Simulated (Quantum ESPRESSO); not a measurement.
# Magnetic state of SrMn2P2 from several starts

Aim: find out which collinear order of SrMn2P2 costs least.

Main program and level: Quantum ESPRESSO 7.5; PBE; plane waves with GBRV 1.5 PBE potentials, no spin-orbit coupling.

## Step 1: The structure

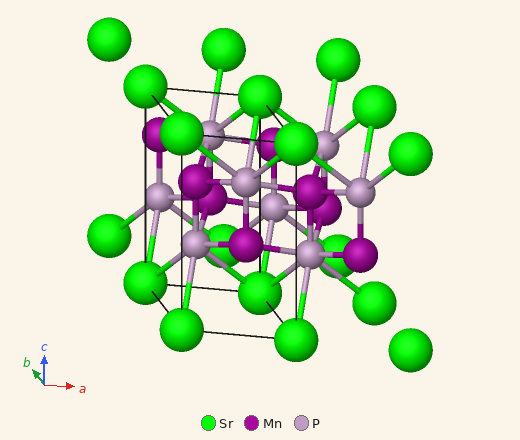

The starting structure, seen from a free direction (strontium green, manganese purple, phosphorus pink). 2×2×1 cells are drawn. Bonds to atoms that aren't drawn are left out. Some periodic images of atoms are drawn too.

The cell comes from Materials Project 2023-11-01, a database of computed structures, and need not be the stable phase.

## Step 2: Start 1: ferro ++

The signs are those of the starting moments on the seeded atoms, the atoms that are given a moment.

pw.in

```
&CONTROL
  calculation = 'scf'
  prefix = 'pwscf'
  outdir = './tmp'
  pseudo_dir = './pseudo'
  disk_io = 'nowf'
/
&SYSTEM
  ibrav = 0
  celldm(1) = 8
  nat = 5
  ntyp = 3
  ecutwfc = 40
  ecutrho = 280
  nbnd = 38
  occupations = 'smearing'
  smearing = 'fd'
  degauss = 0.0110248
  nspin = 2
  starting_magnetization(1) = 0
  starting_magnetization(2) = 0.2333
  starting_magnetization(3) = 0
/
&ELECTRONS
  conv_thr = 1d-08
  electron_maxstep = 150
  mixing_beta = 0.3
/
ATOMIC_SPECIES
Sr     87.6200 sr_pbe_v1.uspp.F.UPF
Mn     54.9380 mn_pbe_v1.5.uspp.F.UPF
P      30.9738 p_pbe_v1.5.uspp.F.UPF
CELL_PARAMETERS alat
   0.9098384949881    0.0000000000000    0.0000000000000
  -0.4549192474941    0.7879432500050    0.0000000000000
   0.0000000000000    0.0000000000000    1.6832137829217
ATOMIC_POSITIONS crystal
Sr      0.0000000000    0.0000000000    0.0000000000
Mn      0.6666666700    0.3333333300    0.3877740000
Mn      0.3333333300    0.6666666700    0.6122260000
P       0.6666666700    0.3333333300    0.7059410000
P       0.3333333300    0.6666666700    0.2940590000
K_POINTS automatic
14 14 6 0 0 0
```

Started as:

```
OMP_NUM_THREADS=1 mpirun -n 8 pw.x -nk 8 -in pw.in > pw.out
```

Output:

```text
Program PWSCF v.7.5 starts

     Message from routine setup:
     using ibrav=0 with symmetry is DISCOURAGED, use correct ibrav instead

     K-points division:     npool     =       8
     Subspace diagonalization in iterative solution of the eigenvalue problem:

     G-vector sticks info
     --------------------
     sticks:   dense  smooth     PW     G-vecs:    dense   smooth      PW
     Sum        1027     583    169                49013    21181    3413

     Using Slab Decomposition

     bravais-lattice index     =            0
     lattice parameter (alat)  =       8.0000  a.u.
     unit-cell volume          =     617.8293 (a.u.)^3
     number of atoms/cell      =            5
     number of atomic types    =            3
     number of electrons       =        50.00
     number of Kohn-Sham states=           38
     kinetic-energy cutoff     =      40.0000  Ry
     charge density cutoff     =     280.0000  Ry
     scf convergence threshold =      1.0E-08
     mixing beta               =       0.3000
     number of iterations used =            8  plain     mixing
     Exchange-correlation=  SLA  PW   PBX  PBC
                           (   1   4   3   4   0   0   0)

     celldm(1)=   8.000000  celldm(2)=   0.000000  celldm(3)=   0.000000
     celldm(4)=   0.000000  celldm(5)=   0.000000  celldm(6)=   0.000000

     crystal axes: (cart. coord. in units of alat)
               a(1) = (   0.909838   0.000000   0.000000 )
               a(2) = (  -0.454919   0.787943   0.000000 )
               a(3) = (   0.000000   0.000000   1.683214 )

     reciprocal axes: (cart. coord. in units 2 pi/alat)
               b(1) = (  1.099096  0.634563 -0.000000 )
               b(2) = (  0.000000  1.269127  0.000000 )
               b(3) = (  0.000000 -0.000000  0.594102 )

     PseudoPot. # 1 for Sr read from file:
     sr_pbe_v1.uspp.F.UPF
     Pseudo is Ultrasoft + core correction, Zval = 10.0
     Generated by new atomic code, or converted to UPF format
     Using radial grid of  883 points,  6 beta functions with:
                l(1) =   0
                l(2) =   0
                l(3) =   1
                l(4) =   1
                l(5) =   2
                l(6) =   2
     Q(r) pseudized with  6 coefficients,  rinner =    1.400   1.400   1.400
                                                       1.400   1.400

     PseudoPot. # 2 for Mn read from file:
     mn_pbe_v1.5.uspp.F.UPF
     Pseudo is Ultrasoft + core correction, Zval = 15.0
     Generated by new atomic code, or converted to UPF format
     Using radial grid of  859 points,  6 beta functions with:
                l(1) =   0
                l(2) =   0
                l(3) =   1
                l(4) =   1
                l(5) =   2
                l(6) =   2
     Q(r) pseudized with  8 coefficients,  rinner =    0.950   0.950   0.950
                                                       0.950   0.950

     PseudoPot. # 3 for P  read from file:
     p_pbe_v1.5.uspp.F.UPF
     Pseudo is Ultrasoft + core correction, Zval =  5.0
     Generated by new atomic code, or converted to UPF format
     Using radial grid of  903 points,  6 beta functions with:
                l(1) =   0
                l(2) =   0
                l(3) =   1
                l(4) =   1
                l(5) =   2
                l(6) =   2
     Q(r) pseudized with  8 coefficients,  rinner =    1.300   1.300   1.300
                                                       1.300   1.300

     atomic species   valence    mass     pseudopotential
     Sr               10.00    87.62000     Sr( 1.00)
     Mn               15.00    54.93800     Mn( 1.00)
     P                 5.00    30.97380     P ( 1.00)

     Starting magnetic structure
     atomic species   magnetization
     Sr              0.000
     Mn              0.233
     P               0.000

     12 Sym. Ops., with inversion, found

   Cartesian axes

     site n.     atom                  positions (alat units)
         1        Sr     tau(   1) = (   0.0000000   0.0000000   0.0000000  )
         2        Mn     tau(   2) = (   0.4549193   0.2626477   0.6527065  )
         3        Mn     tau(   3) = (  -0.0000000   0.5252955   1.0305072  )
         4        P      tau(   4) = (   0.4549193   0.2626477   1.1882496  )
         5        P      tau(   5) = (  -0.0000000   0.5252955   0.4949642  )

     number of k points=   128  Fermi-Dirac smearing, width (Ry)=  0.0110

     Number of k-points >= 100: set verbosity='high' to print them.

     Dense  grid:    49013 G-vectors     FFT dimensions: (  40,  40,  72)

     Smooth grid:    21181 G-vectors     FFT dimensions: (  30,  30,  60)

     Check: negative core charge=   -0.000028
     Generating pointlists ...
     new r_m :   0.2977 (alat units)  2.3818 (a.u.) for type    1
     new r_m :   0.2209 (alat units)  1.7673 (a.u.) for type    2
     new r_m :   0.2209 (alat units)  1.7673 (a.u.) for type    3

     Initial potential from superposition of free atoms

     starting charge      48.9659, renormalised to      50.0000

     negative rho (up, down):  3.295E-02 3.296E-02
     Starting wfcs are   47 randomized atomic wfcs

     Self-consistent Calculation

     iteration #  1     ecut=    40.00 Ry     beta= 0.30
     Davidson diagonalization with overlap
     ethr =  1.00E-02,  avg # of iterations =  3.9

     negative rho (up, down):  3.270E-02 3.272E-02

     total energy              =    -523.38316669 Ry
     estimated scf accuracy    <       1.92808353 Ry

     total magnetization       =     4.76 Bohr mag/cell
     absolute magnetization    =     5.12 Bohr mag/cell

     iteration #  2     ecut=    40.00 Ry     beta= 0.30
     Davidson diagonalization with overlap
     ethr =  3.86E-03,  avg # of iterations =  2.4

     negative rho (up, down):  3.268E-02 3.270E-02

     total energy              =    -523.54915763 Ry
     estimated scf accuracy    <       1.75206018 Ry

     total magnetization       =     4.46 Bohr mag/cell
     absolute magnetization    =     5.14 Bohr mag/cell

     iteration #  3     ecut=    40.00 Ry     beta= 0.30
     Davidson diagonalization with overlap
     ethr =  3.50E-03,  avg # of iterations =  1.2

     negative rho (up, down):  3.274E-02 3.276E-02

     total energy              =    -523.79513107 Ry
     estimated scf accuracy    <       0.39011201 Ry

     total magnetization       =     4.98 Bohr mag/cell
     absolute magnetization    =     5.48 Bohr mag/cell

     [... further iterations left out ...]

     iteration # 11     ecut=    40.00 Ry     beta= 0.30
     Davidson diagonalization with overlap
     ethr =  6.52E-09,  avg # of iterations =  3.0

     negative rho (up, down):  3.330E-02 3.337E-02

     total energy              =    -523.84250050 Ry
     estimated scf accuracy    <       0.00000177 Ry

     total magnetization       =     4.19 Bohr mag/cell
     absolute magnetization    =     4.75 Bohr mag/cell

     iteration # 12     ecut=    40.00 Ry     beta= 0.30
     Davidson diagonalization with overlap
     ethr =  3.54E-09,  avg # of iterations =  2.3

     negative rho (up, down):  3.331E-02 3.337E-02

     total energy              =    -523.84250169 Ry
     estimated scf accuracy    <       0.00000027 Ry

     total magnetization       =     4.19 Bohr mag/cell
     absolute magnetization    =     4.75 Bohr mag/cell

     iteration # 13     ecut=    40.00 Ry     beta= 0.30
     Davidson diagonalization with overlap
     ethr =  5.31E-10,  avg # of iterations =  2.8

     negative rho (up, down):  3.331E-02 3.337E-02

     total energy              =    -523.84250189 Ry
     estimated scf accuracy    <       0.00000010 Ry

     total magnetization       =     4.19 Bohr mag/cell
     absolute magnetization    =     4.75 Bohr mag/cell

     iteration # 14     ecut=    40.00 Ry     beta= 0.30
     Davidson diagonalization with overlap
     ethr =  1.96E-10,  avg # of iterations =  2.5

     negative rho (up, down):  3.331E-02 3.337E-02

     Magnetic moment per site  (integrated on atomic sphere of radius R)
     atom   1 (R=0.298)  charge=  8.0875  magn=  0.0014
     atom   2 (R=0.221)  charge= 12.8275  magn=  1.9996
     atom   3 (R=0.221)  charge= 12.8275  magn=  1.9996
     atom   4 (R=0.221)  charge=  2.6690  magn= -0.0860
     atom   5 (R=0.221)  charge=  2.6690  magn= -0.0860

     End of self-consistent calculation

     Number of k-points >= 100: set verbosity='high' to print the bands.

     the Fermi energy is    10.9506 ev

!    total energy              =    -523.84250198 Ry
     estimated scf accuracy    <          7.0E-09 Ry
     smearing contrib. (-TS)   =      -0.02021547 Ry
     internal energy E=F+TS    =    -523.82228651 Ry

     The total energy is F=E-TS. E is the sum of the following terms:
     one-electron contribution =    -349.19271640 Ry
     hartree contribution      =     193.86353764 Ry
     xc contribution           =     -83.47318030 Ry
     ewald contribution        =    -285.01992744 Ry

     total magnetization       =     4.19 Bohr mag/cell
     absolute magnetization    =     4.75 Bohr mag/cell

     convergence has been achieved in  14 iterations

=------------------------------------------------------------------------------=
   JOB DONE.
=------------------------------------------------------------------------------=
```

Run time: 2.1 min. Hardware: 8 MPI ranks of Intel Xeon at 2.70GHz, shared host; peak memory 1.3 GiB; 16 min of CPU time.

Spin moment in the atom's sphere by atom:

| atom | spin moment in the atom's sphere (μB) |
| --- | --- |
| Sr1 | 0.00 |
| Mn2 | 2.00 |
| Mn3 | 2.00 |
| P4 | -0.09 |
| P5 | -0.09 |

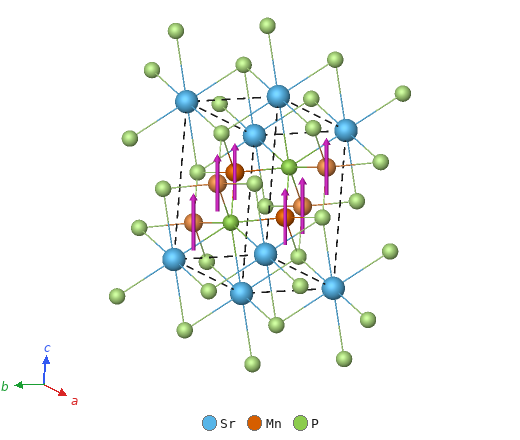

Spin moment in the atom's sphere as arrows, the longest 2.00 μB. Up and down stand for the sign. Arrows give size and sign along the axis of quantisation, drawn up and down the page. Some periodic images of atoms are drawn too.

This step gave:

| Item | Value |
| --- | --- |
| smearing term TS | 0.2750 eV |
| magnetization | 4.187 μB |
| absolute magnetization | 4.745 μB |
| final state | ferromagnetic |

## Step 3: Run 2, typed as antiferro q=(0,1/2,0) +−−+

The cell is doubled to 10 atoms to hold this order. The wavevector q is in fractions of the reciprocal vectors of the crystal's primitive cell, as the cells of these inputs are built from it; moments change sign between cells as cos(2π q·R).

pw.in

```
&CONTROL
  calculation = 'scf'
  prefix = 'pwscf'
  outdir = './tmp'
  pseudo_dir = './pseudo'
  disk_io = 'nowf'
/
&SYSTEM
  ibrav = 0
  celldm(1) = 8
  nat = 10
  ntyp = 4
  ecutwfc = 40
  ecutrho = 280
  nbnd = 64
  occupations = 'smearing'
  smearing = 'fd'
  degauss = 0.0110248
  nspin = 2
  starting_magnetization(1) = 0
  starting_magnetization(2) = 0.2333
  starting_magnetization(3) = -0.2333
  starting_magnetization(4) = 0
/
&ELECTRONS
  conv_thr = 2d-08
  electron_maxstep = 150
  mixing_beta = 0.3
/
ATOMIC_SPECIES
Sr     87.6200 sr_pbe_v1.uspp.F.UPF
Mn1    54.9380 mn_pbe_v1.5.uspp.F.UPF
Mn2    54.9380 mn_pbe_v1.5.uspp.F.UPF
P      30.9738 p_pbe_v1.5.uspp.F.UPF
CELL_PARAMETERS alat
   0.9098384949881    0.0000000000000    0.0000000000000
  -0.9098384949881    1.5758865000100    0.0000000000000
   0.0000000000000    0.0000000000000    1.6832137829217
ATOMIC_POSITIONS crystal
Sr      0.0000000000    0.0000000000    0.0000000000
Sr      0.0000000000    0.5000000000    0.0000000000
Mn1     0.6666666700    0.1666666650    0.3877740000
Mn2     0.6666666700    0.6666666650    0.3877740000
Mn2     0.3333333300    0.3333333350    0.6122260000
Mn1     0.3333333300    0.8333333350    0.6122260000
P       0.6666666700    0.1666666650    0.7059410000
P       0.6666666700    0.6666666650    0.7059410000
P       0.3333333300    0.3333333350    0.2940590000
P       0.3333333300    0.8333333350    0.2940590000
K_POINTS automatic
14 7 6 0 0 0
```

Output:

```text
[banner, memory and clock lines left out]
Program PWSCF v.7.5 starts

     Message from routine setup:
     using ibrav=0 with symmetry is DISCOURAGED, use correct ibrav instead

     bravais-lattice index     =            0
     lattice parameter (alat)  =       8.0000  a.u.
     unit-cell volume          =    1235.6586 (a.u.)^3
     number of atoms/cell      =           10
     number of atomic types    =            4
     number of electrons       =       100.00
     number of Kohn-Sham states=           64
     kinetic-energy cutoff     =      40.0000  Ry
     charge density cutoff     =     280.0000  Ry
     scf convergence threshold =      2.0E-08
     mixing beta               =       0.3000
     number of iterations used =            8  plain     mixing
     Exchange-correlation=  SLA  PW   PBX  PBC
                           (   1   4   3   4   0   0   0)

     celldm(1)=   8.000000  celldm(2)=   0.000000  celldm(3)=   0.000000
     celldm(4)=   0.000000  celldm(5)=   0.000000  celldm(6)=   0.000000

     crystal axes: (cart. coord. in units of alat)
               a(1) = (   0.909838   0.000000   0.000000 )
               a(2) = (  -0.909838   1.575887   0.000000 )
               a(3) = (   0.000000   0.000000   1.683214 )

     reciprocal axes: (cart. coord. in units 2 pi/alat)
               b(1) = (  1.099096  0.634563 -0.000000 )
               b(2) = (  0.000000  0.634563  0.000000 )
               b(3) = (  0.000000 -0.000000  0.594102 )

     PseudoPot. # 1 for Sr read from file:
     sr_pbe_v1.uspp.F.UPF
     Pseudo is Ultrasoft + core correction, Zval = 10.0

     PseudoPot. # 2 for Mn read from file:
     mn_pbe_v1.5.uspp.F.UPF
     Pseudo is Ultrasoft + core correction, Zval = 15.0

     PseudoPot. # 3 for Mn read from file:
     mn_pbe_v1.5.uspp.F.UPF
     Pseudo is Ultrasoft + core correction, Zval = 15.0

     PseudoPot. # 4 for P  read from file:
     p_pbe_v1.5.uspp.F.UPF
     Pseudo is Ultrasoft + core correction, Zval =  5.0

     atomic species   valence    mass     pseudopotential
     Sr               10.00    87.62000     Sr( 1.00)
     Mn1              15.00    54.93800     Mn( 1.00)
     Mn2              15.00    54.93800     Mn( 1.00)
     P                 5.00    30.97380     P ( 1.00)

     Starting magnetic structure
     atomic species   magnetization
     Sr              0.000
     Mn1             0.233
     Mn2            -0.233
     P               0.000

      4 Sym. Ops., with inversion, found

   Cartesian axes

     site n.     atom                  positions (alat units)
         1        Sr     tau(   1) = (   0.0000000   0.0000000   0.0000000  )
         2        Sr     tau(   2) = (  -0.4549192   0.7879433   0.0000000  )
         3        Mn1    tau(   3) = (   0.4549193   0.2626477   0.6527065  )
         4        Mn2    tau(   4) = (   0.0000000   1.0505910   0.6527065  )
         5        Mn2    tau(   5) = (  -0.0000000   0.5252955   1.0305072  )
         6        Mn1    tau(   6) = (  -0.4549193   1.3132388   1.0305072  )
         7        P      tau(   7) = (   0.4549193   0.2626477   1.1882496  )
         8        P      tau(   8) = (   0.0000000   1.0505910   1.1882496  )
         9        P      tau(   9) = (  -0.0000000   0.5252955   0.4949642  )
        10        P      tau(  10) = (  -0.4549193   1.3132388   0.4949642  )

     number of k points=   176  Fermi-Dirac smearing, width (Ry)=  0.0110

     Number of k-points >= 100: set verbosity='high' to print them.

     Dense  grid:    97887 G-vectors     FFT dimensions: (  40,  80,  72)

     Smooth grid:    42273 G-vectors     FFT dimensions: (  30,  60,  60)

     Check: negative core charge=   -0.000028
     Generating pointlists ...
     new r_m :   0.2977 (alat units)  2.3818 (a.u.) for type    1
     new r_m :   0.2209 (alat units)  1.7673 (a.u.) for type    2
     new r_m :   0.2209 (alat units)  1.7673 (a.u.) for type    3
     new r_m :   0.2209 (alat units)  1.7673 (a.u.) for type    4

     Initial potential from superposition of free atoms

     starting charge      97.9317, renormalised to     100.0000

     negative rho (up, down):  6.591E-02 6.591E-02
     Starting wfcs are   94 randomized atomic wfcs

     Self-consistent Calculation

     iteration #  1     ecut=    40.00 Ry     beta= 0.30
     Davidson diagonalization with overlap
     ethr =  1.00E-02,  avg # of iterations =  2.7

     negative rho (up, down):  6.545E-02 6.545E-02

     total energy              =   -1047.05589373 Ry
     estimated scf accuracy    <       3.10904007 Ry

     total magnetization       =     0.00 Bohr mag/cell
     absolute magnetization    =    11.65 Bohr mag/cell

     iteration #  2     ecut=    40.00 Ry     beta= 0.30
     Davidson diagonalization with overlap
     ethr =  3.11E-03,  avg # of iterations =  2.2

     negative rho (up, down):  6.541E-02 6.541E-02

     total energy              =   -1047.34311786 Ry
     estimated scf accuracy    <       1.74911504 Ry

     total magnetization       =    -0.00 Bohr mag/cell
     absolute magnetization    =    11.27 Bohr mag/cell

     [... further iterations left out ...]

     iteration # 18     ecut=    40.00 Ry     beta= 0.30
     Davidson diagonalization with overlap
     ethr =  6.98E-11,  avg # of iterations =  4.2

     negative rho (up, down):  6.673E-02 6.673E-02

     total energy              =   -1047.68594997 Ry
     estimated scf accuracy    <       0.00000002 Ry

     total magnetization       =     0.00 Bohr mag/cell
     absolute magnetization    =    10.81 Bohr mag/cell

     iteration # 19     ecut=    40.00 Ry     beta= 0.30
     Davidson diagonalization with overlap
     ethr =  2.15E-11,  avg # of iterations =  3.1

     negative rho (up, down):  6.673E-02 6.673E-02

     Magnetic moment per site  (integrated on atomic sphere of radius R)
     atom   1 (R=0.298)  charge=  8.0848  magn= -0.0070
     atom   2 (R=0.298)  charge=  8.0848  magn=  0.0070
     atom   3 (R=0.221)  charge= 12.8230  magn=  2.2827
     atom   4 (R=0.221)  charge= 12.8229  magn= -2.2821
     atom   5 (R=0.221)  charge= 12.8229  magn= -2.2821
     atom   6 (R=0.221)  charge= 12.8230  magn=  2.2827
     atom   7 (R=0.221)  charge=  2.6835  magn= -0.0036
     atom   8 (R=0.221)  charge=  2.6835  magn=  0.0036
     atom   9 (R=0.221)  charge=  2.6835  magn=  0.0036
     atom  10 (R=0.221)  charge=  2.6835  magn= -0.0036

     End of self-consistent calculation

     Number of k-points >= 100: set verbosity='high' to print the bands.

     the Fermi energy is    10.9880 ev

!    total energy              =   -1047.68595000 Ry
     estimated scf accuracy    <          3.9E-09 Ry
     smearing contrib. (-TS)   =      -0.04641129 Ry
     internal energy E=F+TS    =   -1047.63953871 Ry

     The total energy is F=E-TS. E is the sum of the following terms:
     one-electron contribution =    -698.19413293 Ry
     hartree contribution      =     387.69910013 Ry
     xc contribution           =    -167.10465102 Ry
     ewald contribution        =    -570.03985488 Ry

     total magnetization       =     0.00 Bohr mag/cell
     absolute magnetization    =    10.81 Bohr mag/cell

     convergence has been achieved in  19 iterations
```

Run time: 16 min. Hardware: 8 MPI ranks; peak memory 3.2 GiB; 2.2 h of CPU time.

Spin moment in the atom's sphere by atom:

| atom | spin moment in the atom's sphere (μB) |
| --- | --- |
| Sr1 | -0.01 |
| Sr2 | 0.01 |
| Mn3 | 2.28 |
| Mn4 | -2.28 |
| Mn5 | -2.28 |
| Mn6 | 2.28 |
| P7 | 0.00 |
| P8 | 0.00 |
| P9 | 0.00 |
| P10 | 0.00 |

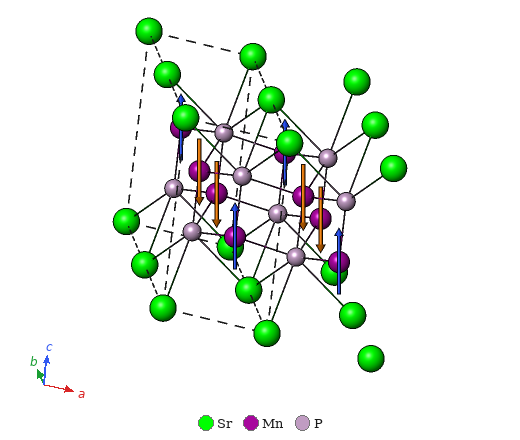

Spin moment in the atom's sphere as arrows, the longest 2.28 μB. Up and down stand for the sign. Arrows give size and sign along the axis of quantisation, drawn up and down the page. The two directions have two colours. Bonds to atoms that aren't drawn are left out. 2×1×1 cells are drawn. Some periodic images of atoms are drawn too.

This step gave:

* smearing term TS: 0.6315 eV
* magnetization: 0 μB
* absolute magnetization: 10.81 μB
* final state: antiferromagnetic

(Part 1 of 2 ends here.)

[Logs and program files are shortened in this print: banners, set-up blocks, solver, clock and traceback lines can be left out without a mark of their own.]

[Logs are printed without paths, hosts, clocks, repeated set-up lines and the standing remarks that a program may print on its own settings, such as how far it seeks lower states.]

[Hosts, paths, dates, database ids (printed as entryN), source tags and the programs' standing remarks are cut or masked in the printed files.]

[Where a cell is said to come from a database of computed structures, the database is the Materials Project.]
